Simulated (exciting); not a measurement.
**Core excitons at the O K edge of Mg3ZnO4**

Aim: the O K absorption edge of Mg3ZnO4 with the electron–hole interaction treated explicitly, and what each term of the kernel does.

Program: exciting sodium. Level of theory: X-ray absorption, core-level Bethe-Salpeter equation, exchange and statically screened direct term, Tamm-Dancoff, all-electron LAPW+lo LDA. Results are calculated unless marked as measured.

### Step 1. The starting structure

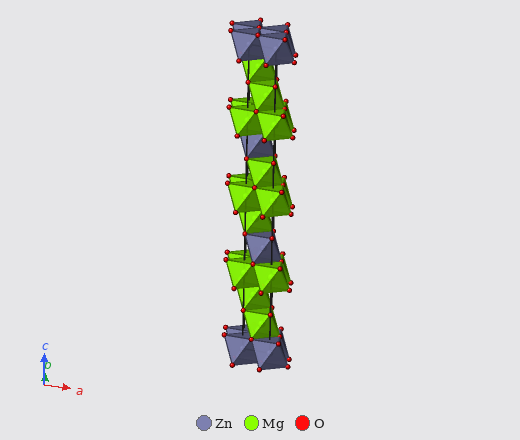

Start, viewed slightly off an axis; zinc blue, magnesium green, oxygen red. This picture shows the conventional cell, with its axes. Some periodic images of atoms are drawn too.

Coordinates:

```
Zn Mg O
1.0
     1.51280    0.87341    9.85615
    -1.51280    0.87341    9.85615
     0.00000   -1.74683    9.85615
Zn Mg O
1 3 4
Direct
  0.00000 0.00000 0.00000
  0.24978 0.24978 0.24978
  0.50000 0.50000 0.50000
  0.75022 0.75022 0.75022
  0.12507 0.12507 0.12507
  0.37652 0.37652 0.37652
  0.62348 0.62348 0.62348
  0.87493 0.87493 0.87493
```

Differences between curves are given as r.m.s. difference over r.m.s. height.

### Step 2. The self-consistent potential

The species files are the program's own, with muffin-tin radii set in the input.

input.xml

```
<input>
  <title>Mg3ZnO4</title>
  <structure speciespath="." autormt="false" epslat="1.0e-5">
    <crystal>
      <basevect>2.8587722764 1.6505129434 18.6254326339</basevect>
      <basevect>-2.8587722764 1.6505129434 18.6254326339</basevect>
      <basevect>0.0000000000 -3.3010258868 18.6254326339</basevect>
    </crystal>
    <species speciesfile="Zn.xml" rmt="2.300">
      <atom coord="0.0000000000 0.0000000000 0.0000000000"/>
    </species>
    <species speciesfile="Mg.xml" rmt="2.240">
      <atom coord="0.2497780000 0.2497780000 0.2497780000"/>
      <atom coord="0.5000000000 0.5000000000 0.5000000000"/>
      <atom coord="0.7502220000 0.7502220000 0.7502220000"/>
    </species>
    <species speciesfile="O.xml" rmt="1.638">
      <atom coord="0.1250710000 0.1250710000 0.1250710000"/>
      <atom coord="0.3765170000 0.3765170000 0.3765170000"/>
      <atom coord="0.6234830000 0.6234830000 0.6234830000"/>
      <atom coord="0.8749290000 0.8749290000 0.8749290000"/>
    </species>
  </structure>
  <groundstate do="fromscratch" xctype="LDA_PW" ngridk="3 3 3" rgkmax="6.5" gmaxvr="14" nempty="8" swidth="0.001" maxscl="100" epsengy="1e-5"/>
</input>
```

Command:

```bash
$ OMP_NUM_THREADS=1 mpirun -n 4 exciting
```

Numbers of over 12 decimals in the logs are rounded to 6 here.

Log:

```text
EXCITING SODIUM started
********************************************************************************
* Ground-state run starting from atomic densities                              *
********************************************************************************
+ Starting initialization                                                      +
[... lattice and species ...]
 Spin treatment                             :    spin-unpolarised
 Number of Bravais lattice symmetries       :      12
[...]
+ Self-consistent loop stopped                                                 +
 STATE.OUT is written
********************************************************************************
* Groundstate module stopped                                                   *
********************************************************************************
 Total time spent (seconds)                 :       151.23
- CAUTION! Warnings have been written in file WARNING.OUT !                    -
| EXCITING SODIUM stopped                                                      =
[key lines of the parts left out:]
Total energy                               :     -2691.68626495
Fermi energy                               :         0.19589996
```

Elapsed: 2.6 min, on 4 MPI ranks of Intel Xeon at 2.70GHz, shared host.

The warnings file holds hints only, no warning.

The mesh shows a gap of 3.06 eV. Core levels (Dirac, from the valence top):

```csv
atom,level,energy (eV)
Zn,2s1/2,-1149.5
Zn,2p1/2,-1012.8
Zn,2p3/2,-989.0
Zn,3s1/2,-122.4
Mg,1s1/2,-1245.9
O,1s1/2,-499.6
```

### Step 3. A richer basis for the empty states

Each species file gets more local orbitals, built from u and its energy derivative at 0.15 Ha and u at 0.9 Ha.

input.xml is that of step 2.

SPECIES.xml, added lines

```
<lo l="L">  <!-- L = 0, 1, 2 -->
  <wf matchingOrder="0" trialEnergy="0.1500" searchE="false"/>
  <wf matchingOrder="1" trialEnergy="0.1500" searchE="false"/>
  <wf matchingOrder="0" trialEnergy="0.9000" searchE="false"/>
</lo>
```

Command:

```bash
$ OMP_NUM_THREADS=1 mpirun -n 4 exciting
```

Log:

```text
EXCITING SODIUM started
********************************************************************************
* Ground-state run starting from atomic densities                              *
********************************************************************************
+ Starting initialization                                                      +
[... lattice and species ...]
 Spin treatment                             :    spin-unpolarised
 Number of Bravais lattice symmetries       :      12
[...]
+ Self-consistent loop stopped                                                 +
 STATE.OUT is written
********************************************************************************
* Groundstate module stopped                                                   *
********************************************************************************
 Total time spent (seconds)                 :       126.72
- CAUTION! Warnings have been written in file WARNING.OUT !                    -
| EXCITING SODIUM stopped                                                      =
[key lines of the parts left out:]
Total energy                               :     -2691.68941910
Fermi energy                               :         0.19656815
```

The job ended after 2.1 min (4 MPI ranks).

Against the first ground state the total energy moves by -11 meV an atom and the gap by -0.01 eV.

### Step 4. Screening, kernels and BSE for O atom 6

The absorber has 3 Mg at 2.12 Å and 3 Zn at 2.16 Å (octahedral, site symmetry 3m).

input.xml, as its differences from that of step 3:

```diff
@@ -23,3 +23,20 @@
   </structure>
-  <groundstate do="fromscratch" xctype="LDA_PW" ngridk="3 3 3" rgkmax="6.5" gmaxvr="14" nempty="8" swidth="0.001" maxscl="100" epsengy="1e-5"/>
+  <groundstate do="skip" xctype="LDA_PW" ngridk="3 3 3" rgkmax="6.5" gmaxvr="14" nempty="8" swidth="0.001" maxscl="100" epsengy="1e-5"/>
+  <xs xstype="BSE" ngridk="3 3 3" ngridq="3 3 3" vkloff="0.097 0.273 0.493" rgkmax="6.5" nempty="32" gqmax="3" lmaxapwwf="5" lmaxemat="2" broad="0.01654" tevout="true">
+    <energywindow intv="18.044 19.661" points="439"/>
+    <screening screentype="full" nempty="55"/>
+    <BSE xas="true" xasspecies="3" xasatom="2" xasedge="K" bsetype="singlet" nstlxas="1 28"/>
+    <qpointset>
+      <qpoint>0 0 0</qpoint>
+    </qpointset>
+    <plan>
+      <doonly task="xsgeneigvec"/>
+      <doonly task="writepmatxs"/>
+      <doonly task="scrgeneigvec"/>
+      <doonly task="scrwritepmat"/>
+      <doonly task="screen"/>
+      <doonly task="scrcoulint"/>
+      <doonly task="exccoulint"/>
+    </plan>
+  </xs>
 </input>
```

input.xml for the last start (plan only)

```
  <plan>
    <doonly task="bse"/>
  </plan>
```

Command:

```bash
$ OMP_NUM_THREADS=1 mpirun -n 4 exciting
$ OMP_NUM_THREADS=4 exciting
```

Log:

```text
| EXCITING SODIUM started for task xsgeneigvec ( 301)                          =
One-shot GS runs for BSE calculations
One-shot GS runs for k+qmt/2 grids
Info(xsgeneigvec): Generating eigenvectors for Q-point      1
Info(xsgeneigvec): Generation of eigenvectors finished
| EXCITING SODIUM started for task writepmatxs ( 320)                          =
Info(writepmatxs): Momentum matrix elements finished
| EXCITING SODIUM started for task scrgeneigvec ( 401)                         =
One-shot GS runs for BSE calculations
One-shot GS runs for k+qmt/2 grids
[...]
Info(setup_bse_block): Setting up RR part of hamiltonian
Info(setup_bse_block): Singlet spin state
Info(bse): Diagonalizing RR Hamiltonian (TDA)
Info(bse): Invoking Lapack routine ZHEEVR
      1512 eigen solutions found in the interval:
         i1=       1 i2=    1512
Info(bse): Writing excition energies and oscillator strengths to text file.
Info(makespectrum_dist): Making spectrum using formula for coupling with time reversed AR basis.
Info(makespectrum_dist): Using formalism for vanishing momentum transfer.
Info(writederived): Writing quantities derived from the macroscopic dielectric function.
Info(bselauncher): Spectrum finished for iqmt=  1
Info(bselauncher): All done for BSE type singlet
```

Elapsed: 33 min, on 4 MPI ranks.

Wall time by task: xsgeneigvec 23 s, writepmatxs 14 s, scrgeneigvec 21 s, scrwritepmat 13 s, screen 14 min, scrcoulint 12 min, exccoulint 5.3 min, bse 6.7 s.

The O K spectrum of O atom 6 (energy from the Kohn–Sham onset, core level to the lowest empty state found on the meshes used, 502.99 eV; the ground-state mesh sets it, and the shifted mesh has its lowest transition 0.75 eV above it; Im ε scaled to the maximum of the singlet run; cut below the end of the band set):

```csv
E (eV),isotropic,ε ⊥ c,ε ∥ c
-5.0,0.02,0.02,0.02
-4.0,0.03,0.02,0.03
-3.0,0.04,0.04,0.05
-2.0,0.11,0.08,0.15
-1.0,0.28,0.23,0.38
0.0,0.68,0.82,0.40
1.0,0.71,0.74,0.64
2.0,0.54,0.47,0.68
3.0,0.57,0.55,0.63
4.0,0.73,0.74,0.72
5.0,0.79,0.80,0.78
6.0,0.47,0.44,0.53
7.0,0.22,0.23,0.19
8.0,0.15,0.16,0.12
9.0,0.14,0.15,0.12
10.0,0.16,0.17,0.14
11.0,0.24,0.22,0.30
12.0,0.18,0.17,0.22
13.0,0.11,0.11,0.11
14.0,0.10,0.10,0.10
15.0,0.08,0.09,0.07
16.0,0.10,0.10,0.09
```

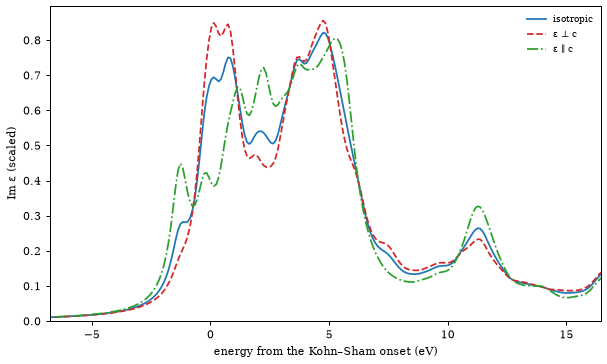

The O K edge of O atom 6.

Maxima (height): 0.1 eV (0.69), 0.7 eV (0.75), 2.1 eV (0.54), 3.7 eV (0.75), 4.7 eV (0.82) and 11.3 eV (0.26).

The Hamiltonian has 1512 rows. The lowest groups of eigenvalues and the brightest ones, on the scale above (the program counts from the shifted mesh's onset, 0.75 eV higher). Core spinors bring spin-forbidden partners, so dark means forbidden by spin or by symmetry, and the shifted mesh splits states that symmetry would keep together:

```csv
energy (eV),states within 10 meV,relative strength
-1.303,1,dark
-1.285,1,0.54
-0.262,1,dark
-0.234,1,0.96
0.102,1,dark
0.129,1,1.00
0.716,1,0.84
1.211,1,0.42
3.626,1,0.55
4.835,1,0.46
```

### Step 5. Screening, kernels and BSE for O atom 5

The absorber has 6 Mg at 2.14 Å (octahedral, site symmetry 3m). The screening of the first site is kept.

input.xml, as its differences from that of step 4:

```diff
@@ -25,5 +25,5 @@
   <xs xstype="BSE" ngridk="3 3 3" ngridq="3 3 3" vkloff="0.097 0.273 0.493" rgkmax="6.5" nempty="32" gqmax="3" lmaxapwwf="5" lmaxemat="2" broad="0.01654" tevout="true">
-    <energywindow intv="18.044 19.661" points="439"/>
+    <energywindow intv="18.028 19.645" points="439"/>
     <screening screentype="full" nempty="55"/>
-    <BSE xas="true" xasspecies="3" xasatom="2" xasedge="K" bsetype="singlet" nstlxas="1 28"/>
+    <BSE xas="true" xasspecies="3" xasatom="1" xasedge="K" bsetype="singlet" nstlxas="1 28"/>
     <qpointset>
@@ -32,7 +32,3 @@
     <plan>
-      <doonly task="xsgeneigvec"/>
       <doonly task="writepmatxs"/>
-      <doonly task="scrgeneigvec"/>
-      <doonly task="scrwritepmat"/>
-      <doonly task="screen"/>
       <doonly task="scrcoulint"/>
```

input.xml for the last start (plan only)

```
  <plan>
    <doonly task="bse"/>
  </plan>
```

Log:

```text
| EXCITING SODIUM started for task writepmatxs ( 320)                          =
Info(writepmatxs): Momentum matrix elements finished
| EXCITING SODIUM started for task scrcoulint ( 440)                           =
Info(scrcoulintlauncher): Setting up screened Coulomb interaction matrix W.
Info(scrcoulintlauncher): Using momentum transfer vectors from list :   1 to  1
Info(scrcoulintlauncher): Calculating screened Coulomb interaction matrix W
Info(scrcoulintlauncher): Momentum transfer list index: iqmt=  1
[...]
Info(setup_bse_block): Setting up RR part of hamiltonian
Info(setup_bse_block): Singlet spin state
Info(bse): Diagonalizing RR Hamiltonian (TDA)
Info(bse): Invoking Lapack routine ZHEEVR
      1512 eigen solutions found in the interval:
         i1=       1 i2=    1512
Info(bse): Writing excition energies and oscillator strengths to text file.
Info(makespectrum_dist): Making spectrum using formula for coupling with time reversed AR basis.
Info(makespectrum_dist): Using formalism for vanishing momentum transfer.
Info(writederived): Writing quantities derived from the macroscopic dielectric function.
Info(bselauncher): Spectrum finished for iqmt=  1
Info(bselauncher): All done for BSE type singlet
```

It took 16 min on 4 MPI ranks.

Wall time by task: writepmatxs 13 s, scrcoulint 11 min, exccoulint 4.9 min, bse 5.9 s.

The O K spectrum of O atom 5 (energy from the Kohn–Sham onset, core level to the lowest empty state found on the meshes used, 502.58 eV; the ground-state mesh sets it, and the shifted mesh has its lowest transition 0.75 eV above it; Im ε scaled to the maximum of the singlet run; cut below the end of the band set):

```csv
E (eV),isotropic,ε ⊥ c,ε ∥ c
-3.0,0.02,0.02,0.02
-2.0,0.04,0.04,0.03
-1.0,0.07,0.07,0.07
0.0,0.17,0.15,0.21
1.0,0.41,0.44,0.34
2.0,0.92,1.03,0.70
3.0,1.00,0.94,1.12
4.0,0.86,0.86,0.87
5.0,0.83,0.79,0.91
6.0,0.48,0.47,0.51
7.0,0.21,0.20,0.24
8.0,0.13,0.12,0.14
9.0,0.10,0.09,0.11
10.0,0.15,0.14,0.16
11.0,0.26,0.28,0.22
12.0,0.21,0.22,0.20
13.0,0.17,0.19,0.13
14.0,0.11,0.11,0.11
15.0,0.09,0.09,0.10
16.0,0.11,0.12,0.10
```

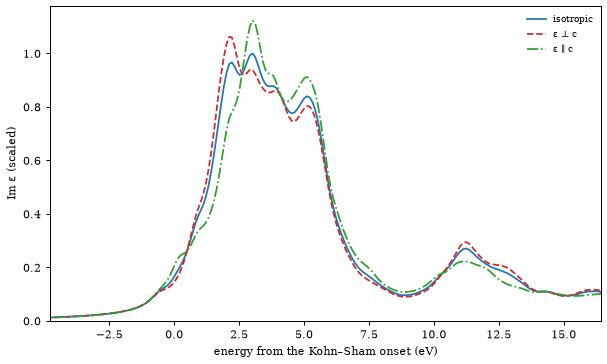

The O K edge of O atom 5.

Maxima (height): 2.2 eV (0.97), 3.0 eV (1.00), 5.1 eV (0.84) and 11.2 eV (0.27).

The Hamiltonian has 1512 rows. The lowest groups of eigenvalues and the brightest ones, on the scale above (the program counts from the shifted mesh's onset, 0.75 eV higher). Core spinors bring spin-forbidden partners, so dark means forbidden by spin or by symmetry, and the shifted mesh splits states that symmetry would keep together:

```csv
energy (eV),states within 10 meV,relative strength
-0.569,2,0.16
0.172,2,0.20
0.599,2,0.099
0.836,2,0.33
0.908,2,0.39
1.126,2,0.031
1.786,1,0.62
2.144,1,1.00
2.292,1,0.86
2.914,2,0.50
2.954,1,0.53
3.014,2,0.53
3.150,1,0.84
```

### Step 6. Independent particles

input.xml, as its differences from that of step 5:

```diff
@@ -27,3 +27,3 @@
     <screening screentype="full" nempty="55"/>
-    <BSE xas="true" xasspecies="3" xasatom="1" xasedge="K" bsetype="singlet" nstlxas="1 28"/>
+    <BSE xas="true" xasspecies="3" xasatom="1" xasedge="K" bsetype="IP" nstlxas="1 28"/>
     <qpointset>
@@ -32,5 +32,3 @@
     <plan>
-      <doonly task="writepmatxs"/>
-      <doonly task="scrcoulint"/>
-      <doonly task="exccoulint"/>
+      <doonly task="bse"/>
     </plan>
```

Command:

```bash
$ OMP_NUM_THREADS=4 exciting
```

Log:

```text
| EXCITING SODIUM started for task bse ( 445)                                  =
Info(bselauncher): Init time:    2.008300
Info(bselauncher): Setting up and diagonalizing BSE Hamiltonian.
Info(bselauncher): Using momentum transfer vectors from list :   1 to  1
Info(bselauncher): Distributing qmt-points over   1 processes.
Info(bselauncher): BSE type: IP
Info(bselauncher): Momentum transfer list index: iqmt=  1
Info(bselauncher): Momentum transfer: vqmtl=   0.000   0.000   0.000
Info(bse): Inspecting occupations...
Info(setranges_modxs): Number of non-reduced k-points:       27
[...]
highest unoccupied state:  64
  Opening gap with a scissor of:      0.000/H      0.000/eV
Info(select_transitions): Number of participating transitions:    1512
Info(bse): Selecting transitions...
Info(bse):bsegap (eV):   503.333387
Info(bse): IP requested, nothing much to do
Info(bse): Writing excition energies and oscillator strengths to text file.
Info(makespectrum_dist): Making spectrum using formula for coupling with time reversed AR basis.
Info(makespectrum_dist): Using formalism for vanishing momentum transfer.
Info(writederived): Writing quantities derived from the macroscopic dielectric function.
Info(bselauncher): Spectrum finished for iqmt=  1
Info(bselauncher): All done for BSE type IP
```

Elapsed: 4.5 s, on 4 threads.

Maxima (height): 8.2 eV (1.36), 13.2 eV (0.39) and 14.4 eV (0.37). Against the singlet run the r.m.s. difference is 106 %. Moving the earlier curve by +4.6 eV leaves 45 %. The highest maximum lies at 8.2 eV (1.36), against 3.0 eV (1.00).

### Step 7. Exchange alone

input.xml, as its differences from that of step 6:

```diff
@@ -27,3 +27,3 @@
     <screening screentype="full" nempty="55"/>
-    <BSE xas="true" xasspecies="3" xasatom="1" xasedge="K" bsetype="IP" nstlxas="1 28"/>
+    <BSE xas="true" xasspecies="3" xasatom="1" xasedge="K" bsetype="RPA" nstlxas="1 28"/>
     <qpointset>
```

Command:

```bash
$ OMP_NUM_THREADS=4 exciting
```

Log:

```text
| EXCITING SODIUM started for task bse ( 445)                                  =
Info(bselauncher): Init time:    1.784783
Info(bselauncher): Setting up and diagonalizing BSE Hamiltonian.
Info(bselauncher): Using momentum transfer vectors from list :   1 to  1
Info(bselauncher): Distributing qmt-points over   1 processes.
Info(bselauncher): BSE type: RPA
Info(bselauncher): Momentum transfer list index: iqmt=  1
Info(bselauncher): Momentum transfer: vqmtl=   0.000   0.000   0.000
Info(bse): Inspecting occupations...
Info(setranges_modxs): Number of non-reduced k-points:       27
[...]
Info(setup_bse_block): Setting up RR part of hamiltonian
Info(setup_bse_block): Using RPA approximation
Info(bse): Diagonalizing RR Hamiltonian (TDA)
Info(bse): Invoking Lapack routine ZHEEVR
      1512 eigen solutions found in the interval:
         i1=       1 i2=    1512
Info(bse): Writing excition energies and oscillator strengths to text file.
Info(makespectrum_dist): Making spectrum using formula for coupling with time reversed AR basis.
Info(makespectrum_dist): Using formalism for vanishing momentum transfer.
Info(writederived): Writing quantities derived from the macroscopic dielectric function.
Info(bselauncher): Spectrum finished for iqmt=  1
Info(bselauncher): All done for BSE type RPA
```

Wall time 9 s (4 threads).

Maxima (height): 8.3 eV (1.36), 13.3 eV (0.39) and 14.4 eV (0.38). Against the independent-particle run the r.m.s. difference is 6 %.

### Step 8. Direct term alone

input.xml, as its differences from that of step 7:

```diff
@@ -27,3 +27,3 @@
     <screening screentype="full" nempty="55"/>
-    <BSE xas="true" xasspecies="3" xasatom="1" xasedge="K" bsetype="RPA" nstlxas="1 28"/>
+    <BSE xas="true" xasspecies="3" xasatom="1" xasedge="K" bsetype="triplet" nstlxas="1 28"/>
     <qpointset>
```

Command:

```bash
$ OMP_NUM_THREADS=4 exciting
```

Log:

```text
| EXCITING SODIUM started for task bse ( 445)                                  =
Info(bselauncher): Init time:    1.829488
Info(bselauncher): Setting up and diagonalizing BSE Hamiltonian.
Info(bselauncher): Using momentum transfer vectors from list :   1 to  1
Info(bselauncher): Distributing qmt-points over   1 processes.
Info(bselauncher): BSE type: triplet
Info(bselauncher): Momentum transfer list index: iqmt=  1
Info(bselauncher): Momentum transfer: vqmtl=   0.000   0.000   0.000
Info(bse): Inspecting occupations...
[...]
Info(setup_bse_block): Setting up RR part of hamiltonian
Info(setup_bse_block): Triplet spin state
Info(bse): Diagonalizing RR Hamiltonian (TDA)
Info(bse): Invoking Lapack routine ZHEEVR
      1512 eigen solutions found in the interval:
         i1=       1 i2=    1512
Info(bse): Writing excition energies and oscillator strengths to text file.
Info(makespectrum_dist): Making spectrum using formula for coupling with time reversed AR basis.
Info(makespectrum_dist): Using formalism for vanishing momentum transfer.
Info(writederived): Writing quantities derived from the macroscopic dielectric function.
Info(bselauncher): Spectrum finished for iqmt=  1
Info(bselauncher): All done for BSE type triplet
```

It took 7.5 s on 4 threads.

Maxima (height): 2.1 eV (1.02), 2.9 eV (1.02), 5.0 eV (0.80) and 11.2 eV (0.26). Against the singlet run the r.m.s. difference is 5 %. The highest maximum lies at 2.1 eV (1.02), against 3.0 eV (1.00).

[end of part 1 of 2]

[Banner, clock and machine lines of the logs are left out without a mark of their own.]

[Logs are printed without paths, hosts, clocks, repeated set-up lines and the standing remarks that a program may print on its own settings, such as how far it seeks lower states.]

[Hosts, paths, dates, database ids (printed as entryN), source tags and the programs' standing remarks are cut or masked in the printed files.]
